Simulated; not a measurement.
# BCO (doublet): trial inputs and their diagnosis at distance C1–B2 = 5.123 Å

1 input is run for BCO (doublet) as typed; the log has to tell whether the result can be used and what must change.

Method: the settings change from run to run; program: unnamed code, Gaussian basis.

### 1 The system

The geometry derives from a PBE0/def2-TZVP stationary point (not a proven minimum). One bond is set to the value named and the two fragments are kept rigid.

3 atoms, charge 0, spin multiplicity 2.

Atoms are counted from 1 here; the program's logs count them from 0.

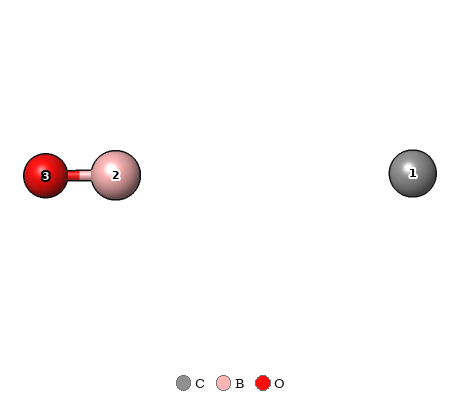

The structure; carbon grey, boron pink, oxygen red; atoms are numbered from 1 in the order of the file.

### 2 Input 1

Contents of in.yaml:

```yaml
crystal:
  periodic: [false, false, false]
  atoms:
    - {symbol: C, position_ang: [0.000000, 0.000000, -3.817967]}
    - {symbol: B, position_ang: [0.000000, 0.000000, 1.305033]}
    - {symbol: O, position_ang: [0.000000, 0.000000, 2.512933]}
basis:
  gaussian: {orbitals: cc-pVDZ}
magnetization: {spin_polarized: false, initial_magnetization: 1}
correlation: {active_space: {ras: {orbitals: [6, 1, 32], electrons: 14, max_holes: 2, max_particles: 2}, fixed_orbitals: true}}
accuracy: high
```

On the command line:

```bash
> dft run in.yaml --threads 1 --pin off --events-out ev --progress --plain --max-ram 2393MiB
```

The log of the run:

```text
Functional definition: HF
  name "HF"
  cite "Fock, Z. Phys. 61, 126 (1930) doi:10.1007/BF01340294"
  parent pbe
  exchange = exact_x
  correlation = 0
756 factors; integrals over basis functions are off by at most 3.0e-9 eV
mean field evaluation 1: about -3720.7045 eV, gradient 4.6e1 eV
mean field evaluation 2: about -3720.7070 eV, gradient 4.6e1 eV
mean field evaluation 4: about -3725.0209 eV, gradient 1.9e1 eV
mean field evaluation 8: about -3730.9151 eV, gradient 8.7e0 eV
mean field evaluation 16: about -3731.2108 eV, gradient 2.1e-8 eV
mean field evaluation 32: about -3728.5729 eV, gradient 1.9e-1 eV
mean field evaluation 64: about -3731.1963 eV, gradient 2.3e-1 eV
mean field evaluation 96: about -3731.1978 eV, gradient 2.1e-1 eV
mean field evaluation 128: about -3726.6950 eV, gradient 9.4e0 eV
mean field evaluation 160: about -3731.2102 eV, gradient 3.7e-1 eV
mean field -3731.21084662 eV, -137.1194695076 hartree, gradient 2.4e-8 eV, S^2 0.750000; 11 other end points of the search recorded, 0 dependent functions left out
reference -3731.21084662 eV, -137.1194695076 hartree; 10, 9 occupied and 32, 33 virtual orbitals, 756 factors
Error: 14 electrons in 39 orbitals form no window around the highest filled level of the reference
```

Run time: 1.1 s. Hardware: 1 thread of Intel Xeon Platinum 8488C, shared host.

What is wrong: The run stopped with an error. The electron count of the restricted space is wrong. Fix: count the correlated electrons again.

### 3 Summary

| input | level | ended | cause | time |
| --- | --- | --- | --- | --- |
| 1 | CISD/cc-pVDZ | stopped by an error | the electron count of the restricted space is wrong | 1.1 s |

1 stopped by an error.
